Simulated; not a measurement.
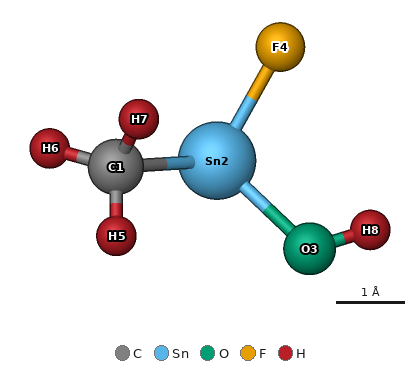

**Figure 1.** The structure as given in the input (ball-and-stick view, seen at a tilt; atoms are numbered from 1 in the order of the input). Sticks mark near contacts. Bond lengths as drawn: C–H 1.09 Å, C–Sn 2.17 Å, F–Sn 1.94 Å, H–O 0.96 Å and O–Sn 1.97 Å.

Molecular dynamics, with input and output: CH$_{4}$FOSn (part 1 of 2)

- system: CH$_{4}$FOSn, multiplicity 2, SMILES [CH3][Sn]([OH])[F]
- method: ROKS BLYP/def2-SVP

The geometry comes from this level: PBE0-D4/def2-TZVP. Figures and captions count atoms from 1; the log counts them from 0 in places.

Input file
```yaml
crystal:
  periodic: [false, false, false]
  atoms:
    - {symbol: C, position_ang: [0.357806, 1.043073, -0.793790]}
    - {symbol: Sn, position_ang: [-0.841175, -0.633714, -0.109856]}
    - {symbol: O, position_ang: [-0.645442, -0.615431, 1.849502]}
    - {symbol: F, position_ang: [0.163500, -2.227078, -0.584549]}
    - {symbol: H, position_ang: [0.324784, 1.796213, -0.007659]}
    - {symbol: H, position_ang: [-0.025229, 1.433225, -1.733388]}
    - {symbol: H, position_ang: [1.363725, 0.640275, -0.914986]}
    - {symbol: H, position_ang: [-0.605768, -1.493662, 2.238927]}
basis:
  gaussian: {orbitals: def2-SVP}
magnetization: {spin_polarized: false, initial_magnetization: 1}
hamiltonian: {xc: {name: BLYP}}
md: {timestep: 1 fs, n_steps: 30, ensemble: nve, temperature: 500, initial_velocities: maxwell_boltzmann, seed: 454}
```

Run as:
```bash
dft run in.yaml --threads 4 --pin off --events-out ev --progress --plain --max-ram 10444MiB
```

Output
```
Functional definition: BLYP
  name "BLYP"
  cite "Becke, Phys. Rev. A 38, 3098 (1988) doi:10.1103/PhysRevA.38.3098"
  cite "Lee, Yang & Parr, Phys. Rev. B 37, 785 (1988) doi:10.1103/PhysRevB.37.785"
  parameter beta = 0.0042
  parameter a = 0.04918
  parameter b = 0.132
  parameter c = 0.2533
  parameter d = 0.349
  exchange = b88_x(beta = beta)
  correlation = lyp_c(a = a, b = b, c = c, d = d)
972 factors; their error is unknown
mean field evaluation 1: about -11673.4891 eV, gradient 8.8e1 eV
mean field evaluation 2: about -11567.1166 eV, gradient 2.0e2 eV
mean field evaluation 4: about -11690.1113 eV, gradient 1.5e1 eV
mean field evaluation 8: about -11690.6477 eV, gradient 3.0e-1 eV
mean field evaluation 16: about -11690.6207 eV, gradient 6.8e-5 eV
mean field evaluation 32: about -11651.0615 eV, gradient 6.7e1 eV
mean field -11690.62074809 eV, -429.6223883049 hartree, gradient 6.8e-5 eV, S^2 0.750000; 0 other end points of the search recorded, 0 dependent functions left out
the calculation of the forces begins
reference -11690.62105748 eV, -429.6223996750 hartree; 25, 24 occupied and 63, 64 virtual orbitals, 972 factors
md step     0: t =     0.00 fs  T =   500.0 K  F+E_penalty+E_count = -11690.62074809 eV  E_kin = 0.387780 eV  conserved = -11690.23296809 eV  (77 SCF iters)
these checks for a lower state are left out or cut short: starts, cluster_reference, orbital_swaps, neighbouring_geometries, increment
972 factors; their error is unknown
mean field -11690.60901083 eV, -429.6219569685 hartree, gradient 1.4e-5 eV, S^2 0.750000; 0 other end points of the search recorded, 0 dependent functions left out
the calculation of the forces begins
reference -11690.60932125 eV, -429.6219683762 hartree; 25, 24 occupied and 63, 64 virtual orbitals, 972 factors
md step     1: t =     1.00 fs  T =   486.9 K  F+E_penalty+E_count = -11690.60901083 eV  E_kin = 0.377599 eV  conserved = -11690.23141152 eV  (30 SCF iters)
[... from here on the SCF iterations and repeated set-up lines of each step are left out, up to the last step ...]
md step     2: t =     2.00 fs  T =   447.8 K  F+E_penalty+E_count = -11690.57496610 eV  E_kin = 0.347258 eV  conserved = -11690.22770795 eV  (30 SCF iters)
md step     3: t =     3.00 fs  T =   441.4 K  F+E_penalty+E_count = -11690.57045685 eV  E_kin = 0.342362 eV  conserved = -11690.22809484 eV  (30 SCF iters)
md step     4: t =     4.00 fs  T =   467.0 K  F+E_penalty+E_count = -11690.59300994 eV  E_kin = 0.362206 eV  conserved = -11690.23080351 eV  (29 SCF iters)
md step     5: t =     5.00 fs  T =   477.3 K  F+E_penalty+E_count = -11690.60263615 eV  E_kin = 0.370163 eV  conserved = -11690.23247288 eV  (31 SCF iters)
md step     6: t =     6.00 fs  T =   442.5 K  F+E_penalty+E_count = -11690.57423472 eV  E_kin = 0.343211 eV  conserved = -11690.23102335 eV  (31 SCF iters)
md step     7: t =     7.00 fs  T =   394.1 K  F+E_penalty+E_count = -11690.53245943 eV  E_kin = 0.305650 eV  conserved = -11690.22680899 eV  (30 SCF iters)
md step     8: t =     8.00 fs  T =   398.5 K  F+E_penalty+E_count = -11690.53614635 eV  E_kin = 0.309054 eV  conserved = -11690.22709261 eV  (31 SCF iters)
md step     9: t =     9.00 fs  T =   449.2 K  F+E_penalty+E_count = -11690.58021924 eV  E_kin = 0.348352 eV  conserved = -11690.23186712 eV  (30 SCF iters)
md step    10: t =    10.00 fs  T =   468.9 K  F+E_penalty+E_count = -11690.59689732 eV  E_kin = 0.363639 eV  conserved = -11690.23325840 eV  (31 SCF iters)
md step    11: t =    11.00 fs  T =   429.1 K  F+E_penalty+E_count = -11690.56309261 eV  E_kin = 0.332811 eV  conserved = -11690.23028161 eV  (31 SCF iters)
md step    12: t =    12.00 fs  T =   383.0 K  F+E_penalty+E_count = -11690.52341839 eV  E_kin = 0.297051 eV  conserved = -11690.22636757 eV  (30 SCF iters)
md step    13: t =    13.00 fs  T =   396.0 K  F+E_penalty+E_count = -11690.53428652 eV  E_kin = 0.307138 eV  conserved = -11690.22714858 eV  (31 SCF iters)
md step    14: t =    14.00 fs  T =   452.3 K  F+E_penalty+E_count = -11690.58314405 eV  E_kin = 0.350754 eV  conserved = -11690.23239000 eV  (30 SCF iters)
md step    15: t =    15.00 fs  T =   467.7 K  F+E_penalty+E_count = -11690.59664148 eV  E_kin = 0.362713 eV  conserved = -11690.23392887 eV  (32 SCF iters)
md step    16: t =    16.00 fs  T =   419.7 K  F+E_penalty+E_count = -11690.55458124 eV  E_kin = 0.325476 eV  conserved = -11690.22910542 eV  (32 SCF iters)
md step    17: t =    17.00 fs  T =   383.1 K  F+E_penalty+E_count = -11690.52371260 eV  E_kin = 0.297080 eV  conserved = -11690.22663275 eV  (32 SCF iters)
md step    18: t =    18.00 fs  T =   400.7 K  F+E_penalty+E_count = -11690.54017764 eV  E_kin = 0.310729 eV  conserved = -11690.22944871 eV  (33 SCF iters)
md step    19: t =    19.00 fs  T =   433.6 K  F+E_penalty+E_count = -11690.56707267 eV  E_kin = 0.336289 eV  conserved = -11690.23078361 eV  (33 SCF iters)
md step    20: t =    20.00 fs  T =   451.2 K  F+E_penalty+E_count = -11690.58023779 eV  E_kin = 0.349960 eV  conserved = -11690.23027764 eV  (34 SCF iters)
md step    21: t =    21.00 fs  T =   455.9 K  F+E_penalty+E_count = -11690.58364450 eV  E_kin = 0.353600 eV  conserved = -11690.23004410 eV  (34 SCF iters)
md step    22: t =    22.00 fs  T =   454.4 K  F+E_penalty+E_count = -11690.58195909 eV  E_kin = 0.352399 eV  conserved = -11690.22955994 eV  (33 SCF iters)
md step    23: t =    23.00 fs  T =   455.4 K  F+E_penalty+E_count = -11690.58235187 eV  E_kin = 0.353180 eV  conserved = -11690.22917210 eV  (33 SCF iters)
md step    24: t =    24.00 fs  T =   461.3 K  F+E_penalty+E_count = -11690.58813996 eV  E_kin = 0.357739 eV  conserved = -11690.23040102 eV  (32 SCF iters)
md step    25: t =    25.00 fs  T =   458.4 K  F+E_penalty+E_count = -11690.58580595 eV  E_kin = 0.355523 eV  conserved = -11690.23028254 eV  (32 SCF iters)
md step    26: t =    26.00 fs  T =   449.8 K  F+E_penalty+E_count = -11690.57857665 eV  E_kin = 0.348811 eV  conserved = -11690.22976575 eV  (34 SCF iters)
md step    27: t =    27.00 fs  T =   438.0 K  F+E_penalty+E_count = -11690.57110556 eV  E_kin = 0.339691 eV  conserved = -11690.23141435 eV  (33 SCF iters)
md step    28: t =    28.00 fs  T =   402.9 K  F+E_penalty+E_count = -11690.54302839 eV  E_kin = 0.312487 eV  conserved = -11690.23054110 eV  (34 SCF iters)
md step    29: t =    29.00 fs  T =   358.6 K  F+E_penalty+E_count = -11690.50588176 eV  E_kin = 0.278144 eV  conserved = -11690.22773774 eV  (33 SCF iters)
these checks for a lower state are left out or cut short: starts, cluster_reference, orbital_swaps, neighbouring_geometries, increment
972 factors; their error is unknown
mean field evaluation 256: about -11690.4991 eV, gradient 3.7e-5 eV
mean field -11690.49914316 eV, -429.6179194062 hartree, gradient 2.2e-5 eV, S^2 0.750000; 0 other end points of the search recorded, 0 dependent functions left out
the calculation of the forces begins
reference -11690.49945791 eV, -429.6179309729 hartree; 25, 24 occupied and 63, 64 virtual orbitals, 972 factors
972 factors; their error is unknown
mean field evaluation 288: about -11655.1972 eV, gradient 5.3e1 eV
mean field -11690.49914316 eV, -429.6179194062 hartree, gradient 2.2e-5 eV, S^2 0.750000; 2 other end points of the search recorded, 0 dependent functions left out
the calculation of the forces begins
reference -11690.49945791 eV, -429.6179309729 hartree; 25, 24 occupied and 63, 64 virtual orbitals, 972 factors
md step    30: t =    30.00 fs  T =   350.9 K  F+E_penalty+E_count = -11690.49914316 eV  E_kin = 0.272179 eV  conserved = -11690.22696387 eV  (72 SCF iters)
```

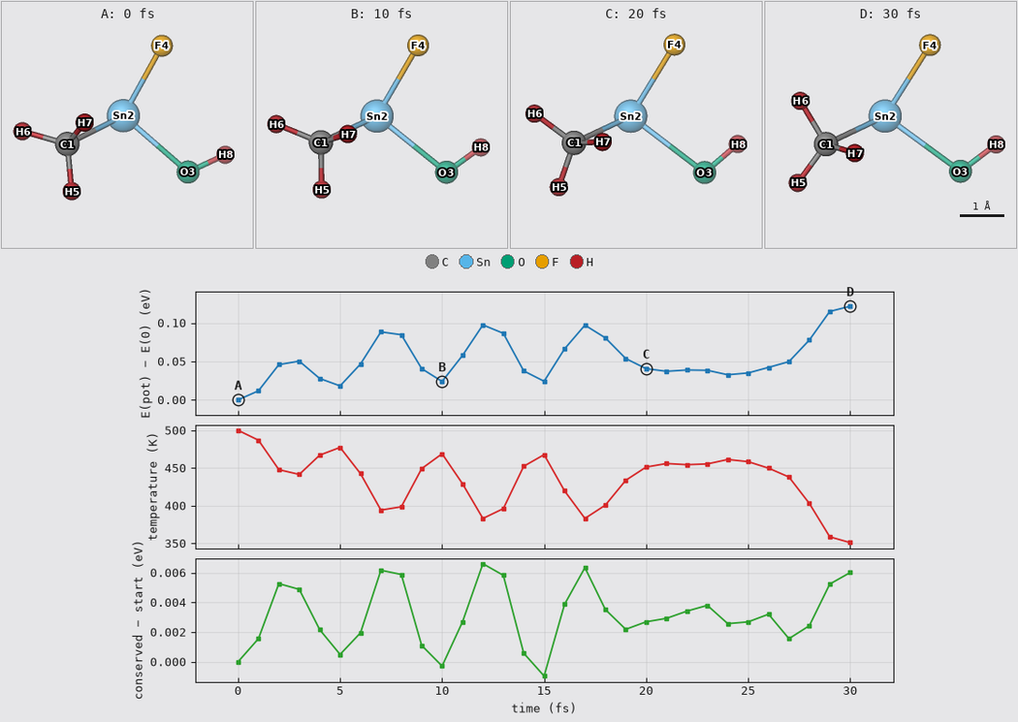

**Figure 2.** Frames of the molecular dynamics (ball-and-stick, seen at a tilt) above the curves, on which the letters mark them. The trajectory kept here has 31 frames over 30 fs. The temperature starts at 500 K, ranges from 351 to 500 K and averages 428 K over the second half. The potential energy ends 0.122 eV above its first value. The conserved quantity stays within 0.0076 eV. After an unweighted best fit of the last frame on the first, the root-mean-square displacement is 0.47 Å.

```
Total energy: -11690.49945791 eV, -429.6179309729 hartree
Atom 0 at     0.433035     1.139401    -0.876740 Å, force    -0.098028    -0.176242    -1.331004 eV/Å
Atom 1 at    -0.870627    -0.610565    -0.125423 Å, force     0.694718    -0.783054     1.260589 eV/Å
Atom 2 at    -0.571595    -0.768831     1.991714 Å, force     0.049585    -1.353843    -0.717441 eV/Å
Atom 3 at     0.213996    -2.298735    -0.529824 Å, force    -0.464346     0.763702    -0.000232 eV/Å
Atom 4 at    -0.014917     2.157889    -0.739609 Å, force    -0.059953    -0.589699    -0.148172 eV/Å
Atom 5 at     0.505528     0.810639    -1.987579 Å, force     0.080025     0.701980     1.394937 eV/Å
Atom 6 at     1.397827     1.077034    -0.344602 Å, force     0.079840    -0.194295    -0.019278 eV/Å
Atom 7 at    -0.382695    -1.758165     2.187764 Å, force    -0.281842     1.631451    -0.439399 eV/Å
Dipole moment:    -0.176249     0.399293    -0.259865 e Å
```

Trajectory as extended XYZ (Å, eV, eV/Å), 31 frames, from step=0 to step=30
```
8
Properties=species:S:1:pos:R:3:forces:R:3 step=0 time_fs=0.0 energy=-11690.62075 temperature=500.0
C     0.3578    1.0431   -0.7938    0.1852   0.2287  -0.0360
Sn   -0.8412   -0.6337   -0.1099   -1.2580   0.2368  -0.8580
O    -0.6454   -0.6154    1.8495    0.1383   0.8522   0.9871
F     0.1635   -2.2271   -0.5845    0.6117  -0.9211  -0.2848
H     0.3248    1.7962   -0.0077   -0.0014   0.3991   0.3922
H    -0.0252    1.4332   -1.7334   -0.2107   0.2011  -0.4939
H     1.3637    0.6403   -0.9150    0.5112  -0.1929  -0.0748
H    -0.6058   -1.4937    2.2389    0.0237  -0.8039   0.3682
8
Properties=species:S:1:pos:R:3:forces:R:3 step=1 time_fs=1.0 energy=-11690.60901 temperature=486.9
C     0.3532    1.0398   -0.8011    0.8719  -0.1373   0.8913
Sn   -0.8414   -0.6321   -0.1104   -1.2611   0.1135  -0.8123
O    -0.6430   -0.6197    1.8536    0.1852  -0.3624   1.4454
F     0.1647   -2.2286   -0.5821    0.5755  -0.8708  -0.2700
H     0.2950    1.7863   -0.0066   -0.0200   0.3886   0.2971
H     0.0069    1.4204   -1.7315   -0.4932   0.5024  -1.2849
H     1.3769    0.6404   -0.8747    0.1677  -0.0639  -0.0836
H    -0.6019   -1.5307    2.2386   -0.0259   0.4298  -0.1830
8
Properties=species:S:1:pos:R:3:forces:R:3 step=2 time_fs=2.0 energy=-11690.57497 temperature=447.8
C     0.3493    1.0363   -0.8077    1.3814  -0.2345   1.4821
Sn   -0.8417   -0.6304   -0.1111   -1.2508  -0.0197  -0.7495
O    -0.6405   -0.6242    1.8586    0.2125  -1.2104   1.6826
F     0.1662   -2.2306   -0.5799    0.5315  -0.8096  -0.2521
H     0.2651    1.7801   -0.0026   -0.0175   0.2764   0.0726
H     0.0343    1.4125   -1.7418   -0.5542   0.6092  -1.5841
H     1.3917    0.6400   -0.8352   -0.2438   0.0933  -0.1192
H    -0.5982   -1.5637    2.2365   -0.0591   1.2953  -0.5324
8
Properties=species:S:1:pos:R:3:forces:R:3 step=3 time_fs=3.0 energy=-11690.57046 temperature=441.4
C     0.3465    1.0327   -0.8131    1.5473   0.0117   1.4302
Sn   -0.8421   -0.6287   -0.1117   -1.2279  -0.1563  -0.6651
O    -0.6378   -0.6294    1.8646    0.2119  -1.5123   1.6403
F     0.1680   -2.2329   -0.5777    0.4807  -0.7384  -0.2311
H     0.2350    1.7765    0.0020    0.0079   0.1292  -0.2031
H     0.0563    1.4103   -1.7674   -0.3766   0.4375  -1.1625
H     1.4041    0.6404   -0.7969   -0.5758   0.2208  -0.1842
H    -0.5952   -1.5842    2.2293   -0.0675   1.6078  -0.6245
8
Properties=species:S:1:pos:R:3:forces:R:3 step=4 time_fs=4.0 energy=-11690.59301 temperature=467.0
C     0.3450    1.0291   -0.8174    1.4349   0.4595   0.8986
Sn   -0.8427   -0.6271   -0.1125   -1.1934  -0.2907  -0.5618
O    -0.6350   -0.6355    1.8717    0.1835  -1.2525   1.3444
F     0.1700   -2.2357   -0.5757    0.4244  -0.6585  -0.2071
H     0.2049    1.7742    0.0047    0.0481   0.0077  -0.4500
H     0.0748    1.4124   -1.8040   -0.1014   0.0961  -0.2803
H     1.4110    0.6429   -0.7603   -0.7456   0.2886  -0.2615
H    -0.5927   -1.5894    2.2161   -0.0506   1.3497  -0.4824
8
Properties=species:S:1:pos:R:3:forces:R:3 step=5 time_fs=5.0 energy=-11690.60264 temperature=477.3
C     0.3446    1.0259   -0.8209    1.1739   0.9029   0.2620
Sn   -0.8433   -0.6254   -0.1133   -1.1475  -0.4191  -0.4469
O    -0.6321   -0.6424    1.8795    0.1285  -0.4340   0.8395
F     0.1722   -2.2388   -0.5738    0.3640  -0.5711  -0.1806
H     0.1753    1.7719    0.0031    0.0900  -0.0517  -0.6141
H     0.0923    1.4154   -1.8434    0.1254  -0.2408   0.6132
H     1.4108    0.6482   -0.7263   -0.7253   0.2882  -0.3289
H    -0.5908   -1.5816    2.1983   -0.0088   0.5255  -0.1441
8
Properties=species:S:1:pos:R:3:forces:R:3 step=6 time_fs=6.0 energy=-11690.57424 temperature=442.5
C     0.3452    1.0234   -0.8243    0.8374   1.2204  -0.2478
Sn   -0.8440   -0.6238   -0.1141   -1.0904  -0.5407  -0.3299
O    -0.6291   -0.6495    1.8878    0.0548   0.7875   0.2307
F     0.1746   -2.2421   -0.5719    0.3004  -0.4780  -0.1527
H     0.1466    1.7692   -0.0043    0.1207  -0.0348  -0.6711
H     0.1110    1.4160   -1.8768    0.2475  -0.4734   1.2414
H     1.4037    0.6563   -0.6954   -0.5211   0.2239  -0.3656
H    -0.5889   -1.5688    2.1792    0.0507  -0.7049   0.2950
8
Properties=species:S:1:pos:R:3:forces:R:3 step=7 time_fs=7.0 energy=-11690.53246 temperature=394.1
C     0.3464    1.0219   -0.8278    0.4666   1.3737  -0.5638
Sn   -0.8448   -0.6223   -0.1150   -1.0227  -0.6568  -0.2196
O    -0.6261   -0.6562    1.8963   -0.0111   1.8191  -0.2540
F     0.1772   -2.2457   -0.5702    0.2351  -0.3817  -0.1247
H     0.1190    1.7661   -0.0183    0.1306   0.0560  -0.6199
H     0.1321    1.4122   -1.8984    0.2705  -0.5781   1.5212
H     1.3915    0.6665   -0.6679   -0.1710   0.1111  -0.3570
H    -0.5866   -1.5628    2.1628    0.1021  -1.7433   0.6177
8
Properties=species:S:1:pos:R:3:forces:R:3 step=8 time_fs=8.0 energy=-11690.53615 temperature=398.5
C     0.3480    1.0215   -0.8318    0.1272   1.3514  -0.6566
Sn   -0.8457   -0.6208   -0.1159   -0.9454  -0.7680  -0.1203
O    -0.6231   -0.6617    1.9046   -0.0340   1.8526  -0.3896
F     0.1798   -2.2495   -0.5685    0.1695  -0.2848  -0.0980
H     0.0927    1.7635   -0.0381    0.1166   0.2036  -0.4796
H     0.1557    1.4028   -1.9055    0.2150  -0.5582   1.4396
H     1.3778    0.6777   -0.6439    0.2411  -0.0196  -0.3011
H    -0.5832   -1.5734    2.1524    0.1101  -1.7769   0.6055
```

The run behind this (8 atoms in its input) needed 24 s (wall time) on 4 threads of Intel Xeon 6975P-C. The host was shared with other jobs. The program was a development build.
